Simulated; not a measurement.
# A Hubbard U under G0W0: AlIn2N3 (Cmc2_1)

Aim: G0W0 for AlIn2N3 (Cmc2_1) as the U on In d of the start is raised.

Main program and level: unnamed code; G0W0 on a series of starts, plane waves, PAW.

**1. Set-up**

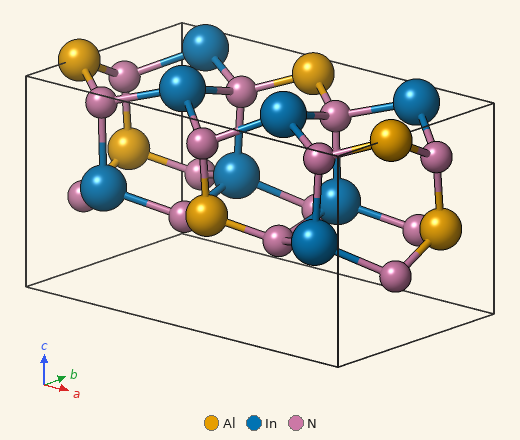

The starting structure, seen from a free direction (aluminium orange, indium blue, nitrogen pink). This picture shows the conventional cell, with its axes. Some periodic images of atoms are drawn too.

As a file:

```xyz
12
Lattice="5.1481 -2.9629 0.0000 5.1481 2.9629 0.0000 0.0000 0.0000 5.5000" Properties=species:S:1:pos:R:3 pbc="T T T"
Al    5.1481    0.9408    5.4407
Al    5.1481   -0.9408    2.6907
In    6.8146   -1.9344    5.4292
In    3.4816   -1.9344    5.4292
In    3.4816    1.9344    2.6792
In    6.8146    1.9344    2.6792
N     6.7019   -1.8841    2.1210
N     3.5943   -1.8841    2.1210
N     3.5943    1.8841    4.8710
N     6.7019    1.8841    4.8710
N     5.1481    0.7784    1.8550
N     5.1481   -0.7784    4.6050
```

The cell and positions are those that the Materials Project relaxed with its own functionals (PBE, PBE+U or r2SCAN), kept fixed.

**2. Start PBE**

G0W0 replaces the xc potential by the self-energy, built once from these orbitals. Only a window of levels is corrected, while the sums run over the empty bands that the input names. This step takes PAW set soft_1 files.

This step: G0W0 on PBE, plane waves, PAW; PAW set soft_1.

input.yaml

```yaml
crystal:
  lattice:
    - [5.1481021059, -2.9628729689, 0.0]
    - [5.1481021059, 2.9628729689, 0.0]
    - [0.0, 0.0, 5.500038]
  atoms:
    - { symbol: Al, position: [0.341243, 0.658757, 0.989218] }
    - { symbol: Al, position: [0.658757, 0.341243, 0.489218] }
    - { symbol: In, position: [0.988295, 0.335413, 0.987121] }
    - { symbol: In, position: [0.664587, 0.011705, 0.987121] }
    - { symbol: In, position: [0.011705, 0.664587, 0.487121] }
    - { symbol: In, position: [0.335413, 0.988295, 0.487121] }
    - { symbol: "N", position: [0.968855, 0.332959, 0.385637] }
    - { symbol: "N", position: [0.667041, 0.031145, 0.385637] }
    - { symbol: "N", position: [0.031145, 0.667041, 0.885637] }
    - { symbol: "N", position: [0.332959, 0.968855, 0.885637] }
    - { symbol: "N", position: [0.368643, 0.631357, 0.337266] }
    - { symbol: "N", position: [0.631357, 0.368643, 0.837266] }
kpoints:
  mp_grid: { grid: [3, 3, 2] }
hamiltonian:
  xc: pbe
  pseudopotentials: { kind: paw, paw: { folder: soft_1 } }
scf:
  occupations: { method: fixed }
gw:
  n_empty_bands: 699
  ecut_chi: 150.0
  qp_bands: [v4, c4]
  qp_kpoints: band_edges
  screening: { model: contour_deformation }
```

On the command line:

```
dft run input.yaml --threads 2 --pin off --max-ram 92160MiB --backend cuda --events-out ev --progress --plain --runs-dir out --devices 1 --max-vram 13GiB
```

Numbers of over 12 decimals in the logs are rounded to 6 here.

Log:

```text
GPUs: using 1 of 1 available (devices: 1).
Engine: dft, x86_64-unknown-linux-gnu
Pseudopotentials: kind: paw
Pseudopotential: Al, paw, valence charge 3, recommended cutoff 420 eV (normal), soft_1/Al.paw
Pseudopotential: In, paw, valence charge 13, recommended cutoff 420 eV (normal), soft_1/In.paw
Pseudopotential: N, paw, valence charge 5, recommended cutoff 420 eV (normal), soft_1/N.paw
Functional definition: PBE
  parameter kappa = 0.804
  parameter beta = 0.066725
  exchange = pbe_x(kappa = kappa, mu = beta*pi^2/3)
  correlation = pbe_c(beta = beta)
device memory: the entry about to start is reckoned to put 2.1 GiB on a device that reports 62.4 GiB free (of which the cap on the GPU budget leaves the run 13.0 GiB)
GPU FFT provider: cuFFT
GPU libraries: cuBLAS 13.8.2, cuFFT 12.4.0, cuSOLVER 12.3.4
Crystal: 12 atoms, lattice volume = 167.786 Å³
Basis set: ecut = 420 eV, 3247 PW (Γ)
Bands: 56, of which v1, the nominal top of the filled ones, is band 44 counted from 1 (43 counted from 0)
Symmetry: 4 space group operations
Space group: Cmc21 (ITA 36), of the structure as read, at distance tolerance 5.5e-5 Å
k-points: 8 of 18
Non-local potential: Al, projectors of the file, l = 0: 2, l = 1: 2, l = 2: 1
Non-local potential: In, projectors of the file, l = 0: 2, l = 1: 2, l = 2: 2, l = 3: 1
Non-local potential: N, projectors of the file, l = 0: 2, l = 1: 2, l = 2: 1
PAW form: soft (Blöchl's): semilocal exchange-correlation on the pseudo side does not see the compensation charge
PAW one-centre angular grid: Al, 110 points (default); XC on 64 Gauss nodes
PAW one-centre angular grid: In, 590 points (default); XC on 64 Gauss nodes
PAW one-centre angular grid: N, 110 points (default); XC on 64 Gauss nodes
Initial density: superposition of atomic densities (chi_scale 0.1, normalization cell, long waves kept (reshape's long-wave potential 0.07 eV rms))
Initial wavefunctions: pseudopotential atomic-orbital guess
GPU buffer pool allocated for 64000 grid points (all kernels)
GPU transforms: local potential and band sums: pruned to the plane-wave sphere, on 40×40×40
Functional: x = pbe(κ = 0.804, μ = 0.219515), c = pbe(β = 0.066725)
SCF iter   1: F=—  HF=-25779.365344 eV  |F-HF|=—  |Δ(HF+E_count)|=         —  Δρ=8.78e-2  dr2=1.66e1  ethr=3.10e-3  ⟨swp⟩=5.0  Hψ=1446  notcnv=0  defer=71
preconditioner: auto → Resta (q_TF=auto, 2.450 Å⁻¹)  ε∞=4.3  [insulator: Δε(μ)=1.770 eV  Ē_g=14.854 eV  n_scr=46 (ndim 8)  ℏωp=26.9 eV  f_vac=0.000  ε∞_Penn≈4.3]
SCF iter   2: F=—  HF=-25775.316926 eV  |F-HF|=—  |Δ(HF+E_count)|=    4.05e0  Δρ=3.78e-2  dr2=1.37e0  ethr=3.10e-3  ⟨swp⟩=3.0  Hψ=943  notcnv=0  defer=78
SCF iter   3: F=—  HF=-25775.094413 eV  |F-HF|=—  |Δ(HF+E_count)|=   2.23e-1  Δρ=1.78e-2  dr2=4.17e-1  ethr=1.56e-3  ⟨swp⟩=2.0  Hψ=428  notcnv=0  defer=76
SCF iter   4: F=—  HF=-25775.046140 eV  |F-HF|=—  |Δ(HF+E_count)|=   4.83e-2  Δρ=2.15e-3  dr2=9.32e-3  ethr=4.74e-4  ⟨swp⟩=2.6  Hψ=566  notcnv=0  defer=80
SCF iter   5: F=—  HF=-25775.051105 eV  |F-HF|=—  |Δ(HF+E_count)|=   4.97e-3  Δρ=1.16e-3  dr2=2.16e-3  ethr=1.06e-5  ⟨swp⟩=2.0  Hψ=744  notcnv=0  defer=80
SCF iter   6: F=—  HF=-25775.052494 eV  |F-HF|=—  |Δ(HF+E_count)|=   1.39e-3  Δρ=8.53e-4  dr2=1.41e-3  ethr=2.45e-6  ⟨swp⟩=2.0  Hψ=677  notcnv=0  defer=80
SCF iter   7: F=—  HF=-25775.052331 eV  |F-HF|=—  |Δ(HF+E_count)|=   1.63e-4  Δρ=1.47e-4  dr2=4.02e-5  ethr=1.60e-6  ⟨swp⟩=2.0  Hψ=567  notcnv=0  defer=79
SCF iter   8: F=—  HF=-25775.052382 eV  |F-HF|=—  |Δ(HF+E_count)|=   5.10e-5  Δρ=2.92e-5  dr2=1.07e-6  ethr=4.56e-8  ⟨swp⟩=2.0  Hψ=675  notcnv=0  defer=45
SCF iter   9: F=-25775.052383 eV  HF=-25775.052383 eV  |F-HF|=4.35e-8  |Δ(HF+E_count)|=   1.34e-6  Δρ=4.76e-6  dr2=3.66e-8  ethr=1.14e-10  ⟨swp⟩=9.8  Hψ=2127  notcnv=0
SCF 1 converged in 9 iterations: F = -25775.052383 eV  dr2 = 3.66e-8
[...]
NSCF: frozen V_eff on 1 k-points
device memory: the entry about to start is reckoned to put 0.9 GiB on a device that reports 55.8 GiB free (of which the cap on the GPU budget leaves the run 13.0 GiB)
NSCF: frozen V_eff on 1 k-points
SCF converged after 9 iterations
Free energy (F): -25775.052383 eV
Harris-Foulkes:  -25775.052383 eV  (|F-HF|=4.35e-8)
Internal energy: -25775.052383 eV  (E = F + TS)
E sigma→0 (E₀):  -25775.052383 eV
Fermi energy:    8.626696 eV
--- Per-component energies (eV) ---
  E_band       = 1.392991
  E_kinetic    = 1693.921397
  E_local      = -5478.931099  (includes V_loc(G=0)·N_el)
  E_nonlocal   = 1542.926057
  E_hartree    = 2179.045279
  E_xc         = -1000.224384
  E_vxc        = -864.059440  (∫ρ·V_xc dr)
  E_paw        = -18553.973756  (= ΣΔE_a)
  E_vpaw       = -1250.561531  (= ΣTr[D̂ρ^β])
  E_aug_tail   = 0.005416  (compensation charges beyond the density's cutoff)
  E_ewald      = -6157.821293
  E_smearing   = -0.000000  (= −TS)
  E_closure    = 0.000000  (closes the sum)
  Σ components = -25775.052383   (vs F -25775.052383, Δ=0.00e0)
--- Band table (eV; the first three rows and the last of 8) ---
  k-point 0: bands = [... 40 lower, 8.0415, 8.5809, 8.6145, 8.6267, 9.5057, 12.0490, 13.6036, 13.9625, ... 8 higher]
  k-point 1: bands = [... 40 lower, 8.3054, 8.3054, 8.3982, 8.3982, 11.7696, 11.7696, 14.4676, 14.4676, ... 8 higher]
  k-point 2: bands = [... 40 lower, 7.5212, 7.8800, 8.2968, 8.3259, 11.2442, 13.0118, 13.1732, 13.8129, ... 8 higher]
  k-point 7: bands = [... 40 lower, 7.6280, 7.6280, 7.9289, 7.9289, 12.6310, 12.6310, 12.7848, 12.7848, ... 8 higher]
--- G₀W₀: contour deformation, 7 samples at zero and on the imaginary axis and 1 off it, 18 q-points, 699 empty bands' worth ---
  eigenvalues of the whole cell's RPA ε∞ on this k-mesh (on a slab, of 1 + 4πα/V) = 14.0882, 14.4728, 14.8089; static W/v taken at q = 0 is 0.069581
  bands read: the sum over 743 bands ends inside a degenerate multiplet in 4 slots, whose members it reads at an even weight; the widest, k=1: bands 743 to 744 (counted from 1) at 1/2 each
  gw.qp_kpoints: band_edges: 7 of 8 stored k-points solved, in 1 pass; an edge of the gap read off the rows below is read off those points alone
    valence top: of the k-points left out ik 5 came nearest to being solved in a further pass, in band 44 (counted from 1, as in the quasiparticle table): it holds the edge there only if its correction is more favourable than any solved in that band by at least 0.570 eV; those differ by 0.068 eV
    conduction bottom: of the k-points left out ik 5 came nearest to being solved in a further pass, in band 46 (counted from 1, as in the quasiparticle table): it holds the edge there only if its correction is more favourable than any solved in that band by at least 3.111 eV; those differ by 0.210 eV
    ik  band        ε_KS         Σx   Σc(E_QP)       V_xc       Z   E_QP_lin       E_QP  E_QP is
     0    41      8.0415   -21.3599     3.0914   -17.8186  0.6988     7.5753     7.5916  root
     0    42      8.5809   -21.7508     3.1306   -18.2087  0.6985     8.1564     8.1694  root
     0    43      8.6145   -21.7261     2.9429   -18.3923  0.7008     8.2121     8.2235  root
     0    44      8.6267   -21.9303     2.9617   -18.5828  0.7005     8.2299     8.2409  root
     0    45      9.5057   -11.1901    -3.3393   -14.7419  0.7371     9.7209     9.7183  root
     0    46     12.0490    -9.8468    -4.4245   -14.5901  0.7436    12.3750    12.3678  root
     0    47     13.6036    -7.3595    -4.4205   -11.9269  0.7456    13.7519    13.7505  root
     0    48     13.9625    -6.6550    -4.3977   -11.1043  0.7514    14.0143    14.0141  root
     1    41      8.3054   -21.5872     3.0517   -18.1088  0.6996     7.8646     7.8788  root
     1    42      8.3054   -21.5872     3.0517   -18.1088  0.6996     7.8646     7.8788  root
     1    43      8.3982   -21.5580     2.9850   -18.1649  0.6994     7.9774     7.9901  root
     1    44      8.3982   -21.5580     2.9850   -18.1649  0.6994     7.9774     7.9901  root
     1    45     11.7696   -11.0613    -4.0120   -15.4164  0.7295    12.1209    12.1127  root
     1    46     11.7696   -11.0613    -4.0120   -15.4164  0.7295    12.1209    12.1127  root
[...]
7    44      7.9289   -20.9673     3.0335   -17.4796  0.6981     7.4577     7.4746  root
     7    45     12.6310    -9.0007    -4.2679   -13.4956  0.7400    12.8613    12.8579  root
     7    46     12.6310    -9.0007    -4.2679   -13.4956  0.7400    12.8613    12.8579  root
     7    47     12.7848    -9.6917    -4.4297   -14.4410  0.7322    13.1116    13.1043  root
     7    48     12.7848    -9.6917    -4.4297   -14.4410  0.7322    13.1116    13.1043  root
```

Run time: 29 s. Hardware: 1 × NVIDIA H100 80GB HBM3 (shared by 6 runs) with 2 threads of AMD EPYC 7R13 (Zen 3), shared host; peak memory 2.1 GiB; 23 s of CPU time.

Reading the cycles: dr2 is the Hartree energy of the density residual (eV), the measure of convergence; HF is the Harris–Foulkes estimate of the energy, which meets the free energy F at convergence.

This step gave:

- bands summed: 743
- RPA ε∞ on this mesh (eigenvalues): 14.09, 14.47, 14.81
- plane waves in the screening matrix: 689
- q-points in the mesh: 18
- G0W0 gap on the mesh: 1.477 eV
- k of the valence top: 0, 0, 0
- k of the conduction bottom: 0, 0, 0
- starting gap on the mesh: 0.8790 eV
- Z at the valence top: 0.7005
- Z at the conduction bottom: 0.7371
- least direct G0W0 gap on the computed points: 1.477 eV

The gap on the mesh goes from 0.88 eV to 1.48 eV, a correction of +0.60 eV. Between the two edge states, bare exchange in place of the xc potential would open the gap by 6.90 eV, and correlation takes back 6.30 eV.

**3. Start PBE+U(In-d,4)**

A Hubbard term shifts the chosen shell in the start, and with it the screening and the orbitals.

This step: G0W0 on PBE+U, plane waves, PAW; PAW set soft_1.

Changes to input.yaml since step 2:

```diff
@@ -22,2 +22,5 @@
   xc: pbe
+  hubbard:
+    projectors: ortho-atomic
+    sites: [{ species: In, l: d, u_eff: 4.0 }]
   pseudopotentials: { kind: paw, paw: { folder: soft_1 } }
```

Log:

```text
GPUs: using 1 of 1 available (devices: 1).
[...]
GPU FFT provider: cuFFT
GPU libraries: cuBLAS 13.8.2, cuFFT 12.4.0, cuSOLVER 12.3.4
Crystal: 12 atoms, lattice volume = 167.786 Å³
Basis set: ecut = 420 eV, 3247 PW (Γ)
Bands: 56, of which v1, the nominal top of the filled ones, is band 44 counted from 1 (43 counted from 0)
[... 1 set-up line left out ...]
[...]
k-points: 8 of 18
[...]
GPU buffer pool allocated for 64000 grid points (all kernels)
[...]
SCF iter   1: F=—  HF=-25779.273462 eV  |F-HF|=—  |Δ(HF+E_count)|=         —  Δρ=8.84e-2  dr2=1.69e1  ethr=3.10e-3  ⟨swp⟩=5.0  Hψ=1446  notcnv=0  defer=71
[...]
SCF iter  10: F=-25774.877621 eV  HF=-25774.877621 eV  |F-HF|=1.68e-9  |Δ(HF+E_count)|=   1.13e-7  Δρ=1.67e-6  dr2=4.89e-9  ethr=1.14e-10  ⟨swp⟩=11.8  Hψ=1785  notcnv=0
SCF 1 converged in 10 iterations: F = -25774.877621 eV  dr2 = 4.89e-9
[...]
Occupation matrices written to <dir>
[...]
0    41      8.0121   -21.2094     3.0711   -17.7053  0.7006     7.5649     7.5790  root
     0    42      8.5527   -21.6218     3.1136   -18.1117  0.7003     8.1449     8.1562  root
     0    43      8.5811   -21.5690     2.9239   -18.2738  0.7025     8.2002     8.2098  root
     0    44      8.5912   -21.7535     2.9399   -18.4492  0.7023     8.2177     8.2268  root
     0    45      9.5096   -11.1709    -3.3366   -14.7302  0.7396     9.7351     9.7323  root
     0    46     12.0537    -9.8219    -4.4149   -14.5688  0.7463    12.3933    12.3857  root
     0    47     13.6003    -7.2740    -4.4166   -11.8487  0.7484    13.7599    13.7584  root
     0    48     13.9555    -6.5586    -4.3994   -11.0240  0.7540    14.0217    14.0214  root
[...]
7    45     12.6305    -8.9392    -4.2625   -13.4405  0.7428    12.8729    12.8693  root
     7    46     12.6305    -8.9392    -4.2625   -13.4405  0.7428    12.8729    12.8693  root
     7    47     12.7875    -9.6539    -4.4221   -14.4075  0.7348    13.1267    13.1190  root
     7    48     12.7875    -9.6539    -4.4221   -14.4075  0.7348    13.1267    13.1190  root
[key lines of the parts left out:]
SCF converged after 10 iterations
Free energy (F): -25774.877621 eV
Fermi energy:    8.591201 eV
```

Run time: 18 s. Hardware: 1 × NVIDIA H100 80GB HBM3 (shared by 6 runs) with 2 threads; peak memory 2.1 GiB; 25 s of CPU time.

Numbers from this step:

```
bands summed                                 : 743
RPA ε∞ on this mesh (eigenvalues)            : 13.36, 13.55, 13.79
plane waves in the screening matrix          : 689
q-points in the mesh                         : 18
G0W0 gap on the mesh                         : 1.505 eV
k of the valence top                         : 0, 0, 0
k of the conduction bottom                   : 0, 0, 0
starting gap on the mesh                     : 0.9184 eV
Z at the valence top                         : 0.7023
Z at the conduction bottom                   : 0.7396
least direct G0W0 gap on the computed points : 1.505 eV
```

Against the run with 3×3×2 mesh, 699 empty bands, screening to 150 eV, PAW set soft_1 files on PBE, the gap moves by +0.03 eV, while the start moved by +0.04 eV.

**4. Start PBE+U(In-d,5)**

Changes to input.yaml since step 3:

```diff
@@ -24,3 +24,3 @@
     projectors: ortho-atomic
-    sites: [{ species: In, l: d, u_eff: 4.0 }]
+    sites: [{ species: In, l: d, u_eff: 5.0 }]
   pseudopotentials: { kind: paw, paw: { folder: soft_1 } }
```

Log:

```text
GPUs: using 1 of 1 available (devices: 1).
[...]
GPU FFT provider: cuFFT
GPU libraries: cuBLAS 13.8.2, cuFFT 12.4.0, cuSOLVER 12.3.4
Crystal: 12 atoms, lattice volume = 167.786 Å³
Basis set: ecut = 420 eV, 3247 PW (Γ)
Bands: 56, of which v1, the nominal top of the filled ones, is band 44 counted from 1 (43 counted from 0)
[... 1 set-up line left out ...]
[...]
k-points: 8 of 18
[...]
0    48     13.9539    -6.5376    -4.3997   -11.0062  0.7546    14.0231    14.0228  root
[...]
7    45     12.6303    -8.9259    -4.2612   -13.4284  0.7433    12.8754    12.8717  root
     7    46     12.6303    -8.9259    -4.2612   -13.4284  0.7433    12.8754    12.8717  root
     7    47     12.7882    -9.6456    -4.4202   -14.4001  0.7354    13.1300    13.1223  root
     7    48     12.7882    -9.6456    -4.4202   -14.4001  0.7354    13.1300    13.1223  root
[key lines of the parts left out:]
SCF converged after 10 iterations
Free energy (F): -25774.838347 eV
Fermi energy:    8.583739 eV
```

The job ended after 16 s (1 × NVIDIA H100 80GB HBM3 (shared by 6 runs) with 2 threads; peak memory 2.1 GiB; 23 s of CPU time).

This step gave:

```
bands summed                                 : 743
RPA ε∞ on this mesh (eigenvalues)            : 13.22, 13.37, 13.59
plane waves in the screening matrix          : 689
G0W0 gap on the mesh                         : 1.513 eV
k of the valence top                         : 0, 0, 0
k of the conduction bottom                   : 0, 0, 0
starting gap on the mesh                     : 0.9267 eV
least direct G0W0 gap on the computed points : 1.513 eV
```

Against the run with 3×3×2 mesh, 699 empty bands, screening to 150 eV, PAW set soft_1 files on PBE+U(In-d,4), the gap moves by +0.007 eV.

**5. Start PBE+U(In-d,8)**

Changes to input.yaml since step 4:

```diff
@@ -24,3 +24,3 @@
     projectors: ortho-atomic
-    sites: [{ species: In, l: d, u_eff: 5.0 }]
+    sites: [{ species: In, l: d, u_eff: 8.0 }]
   pseudopotentials: { kind: paw, paw: { folder: soft_1 } }
```

Log:

```text
GPUs: using 1 of 1 available (devices: 1).
[...]
GPU FFT provider: cuFFT
GPU libraries: cuBLAS 13.8.2, cuFFT 12.4.0, cuSOLVER 12.3.4
Crystal: 12 atoms, lattice volume = 167.786 Å³
Basis set: ecut = 420 eV, 3247 PW (Γ)
Bands: 56, of which v1, the nominal top of the filled ones, is band 44 counted from 1 (43 counted from 0)
[... 1 set-up line left out ...]
[...]
k-points: 8 of 18
[...]
0    48     13.9494    -6.4804    -4.4000   -10.9572  0.7561    14.0265    14.0262  root
[...]
7    45     12.6300    -8.8897    -4.2573   -13.3952  0.7449    12.8820    12.8781  root
     7    46     12.6300    -8.8897    -4.2573   -13.3952  0.7449    12.8820    12.8781  root
     7    47     12.7899    -9.6233    -4.4151   -14.3798  0.7369    13.1390    13.1311  root
     7    48     12.7899    -9.6233    -4.4151   -14.3798  0.7369    13.1390    13.1311  root
[key lines of the parts left out:]
SCF converged after 9 iterations
Free energy (F): -25774.729487 eV
Fermi energy:    8.563999 eV
```

It took 15 s on 1 × NVIDIA H100 80GB HBM3 (shared by 6 runs) with 2 threads; peak memory 2.1 GiB; 22 s of CPU time.

This step gave:

| Item | Value |
| --- | --- |
| bands summed | 743 |
| RPA ε∞ on this mesh (eigenvalues) | 12.85, 12.91, 13.09 |
| plane waves in the screening matrix | 689 |
| G0W0 gap on the mesh | 1.533 eV |
| k of the valence top | 0, 0, 0 |
| k of the conduction bottom | 0, 0, 0 |
| starting gap on the mesh | 0.9489 eV |
| least direct G0W0 gap on the computed points | 1.533 eV |

Against the run with 3×3×2 mesh, 699 empty bands, screening to 150 eV, PAW set soft_1 files on PBE+U(In-d,5), the gap moves by +0.02 eV, while the start moved by +0.02 eV.

**6. The series**

All with 3×3×2 mesh, 699 empty bands, screening to 150 eV, PAW set soft_1 files. Times are wall times on 1 × NVIDIA H100 80GB HBM3 (shared by 6 runs) with 2 threads of AMD EPYC 7R13 (Zen 3), shared host, good to a factor of about two.

| U on In d (eV) | starting gap (eV) | G0W0 gap (eV) | shift (eV) | mean RPA ε∞ | time |
| --- | --- | --- | --- | --- | --- |
| 0 | 0.88 | 1.48 | +0.60 | 14.46 | 29 s |
| 4 | 0.92 | 1.51 | +0.59 | 13.57 | 18 s |
| 5 | 0.93 | 1.51 | +0.59 | 13.39 | 16 s |
| 8 | 0.95 | 1.53 | +0.58 | 12.95 | 15 s |

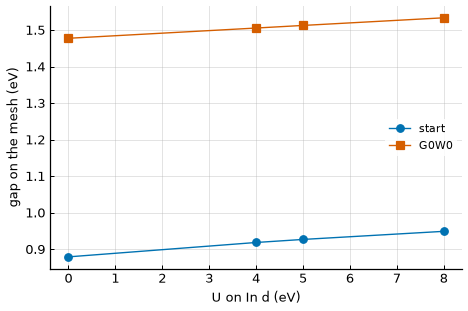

Starting and G0W0 gaps against the U on In d.

**7. What came out**

| Quantity | Value |
| --- | --- |
| PBE | start 0.88 eV, G0W0 1.48 eV |
| PBE+U(In-d,4) | start 0.92 eV, G0W0 1.51 eV |
| PBE+U(In-d,5) | start 0.93 eV, G0W0 1.51 eV |
| PBE+U(In-d,8) | start 0.95 eV, G0W0 1.53 eV |
| known limits | not at the basis limit; no spin-orbit coupling; coarse k mesh |

In words: From 0 to 8 eV the starting gap changes by +0.07 eV and the G0W0 gap by +0.06 eV, while the mean ε∞ goes from 14.46 to 12.95. The correction stays positive over the whole series, so no start here reproduces itself. Bands and cutoff are finite, so the gap is not at the basis limit. The miss can reach some tenths of an eV and take either sign; the mesh is an error of its own. The 3×3×2 mesh is coarse for this cell (its supercell is 11 Å along the shortest edge). The RPA ε∞ on it, from the PBE start, is 14.09, 14.47 and 14.81; such meshes misread the long-range screening, most where the gap is narrow. The many-body steps are scalar-relativistic: spin-orbit coupling is not in them.

[Paths, hosts, dates, memory and timing lines, banners, echoed tables and standing remarks are left out of the program output.]

[Logs are printed without paths, hosts, clocks, repeated set-up lines and the standing remarks that a program may print on its own settings, such as how far it seeks lower states.]

[Runs of the session that timed out or met a known fault of the program may be left out.]

[Cells called generated may have been cut or substituted from an entry of the Crystallography Open Database or the Materials Project.]

[Hosts, paths, dates, database ids (printed as entryN), source tags and the programs' standing remarks are cut or masked in the printed files.]
